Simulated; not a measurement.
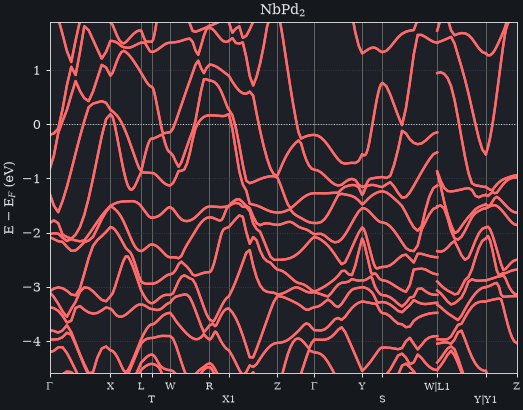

Band structure. Energies are counted from the Fermi level.

Calculation on NbPd$_{2}$, space group Immm, 3 atoms in the primitive cell; a = 4.87 Å, b = 4.87 Å, c = 4.87 Å, α = 146.15°, β = 132.21°, γ = 59.84°.

Method: PBEsol, built-in PAW, spin-orbit coupling, no magnetisation, 11×11×11 k mesh, 420 eV cutoff, Fermi-Dirac smearing of 0.05 eV.

Does this material conduct, going by its bands?

Answer. A metal: bands cross the Fermi level along this path.

The PAW data sets were made with another functional. The k mesh is thin for a metal, so its Fermi level is uncertain. The cell is at −6 GPa in this functional. The cell comes from a database of computed structures, and whether it is the stable form of this composition wasn't checked. Bands are joined in order of energy, so crossings between the computed points show as kinks or gaps. In reduced coordinates of the cell that was run, X is (−0.278, 0.278, 0.278), L is (−0.474, 0.474, 0.083), T is (−0.5, 0.5, 0), W is (−0.75, 0.25, 0.25), R is (−0.5, 0, 0.5), X1 is (−0.722, −0.278, 0.722), Z is (−0.5, −0.5, 0.5), Y is (−0.305, 0.305, −0.305), S is (−0.5, 0, 0), L1 is (−0.526, 0.526, −0.083) and Y1 is (−0.695, −0.305, 0.305).

Timing: the PBEsol band structure with spin-orbit coupling behind this (3 atoms in its input) took 95 s (wall time) on 2 threads of Arm Neoverse V2, with a peak memory of 1 GiB. Command: `dft run input.yaml --threads 2 --pin off --max-ram 5632MiB --backend cpu --events-out ev --progress --plain --runs-dir out`. The host was shared with other jobs. The program was a development build.
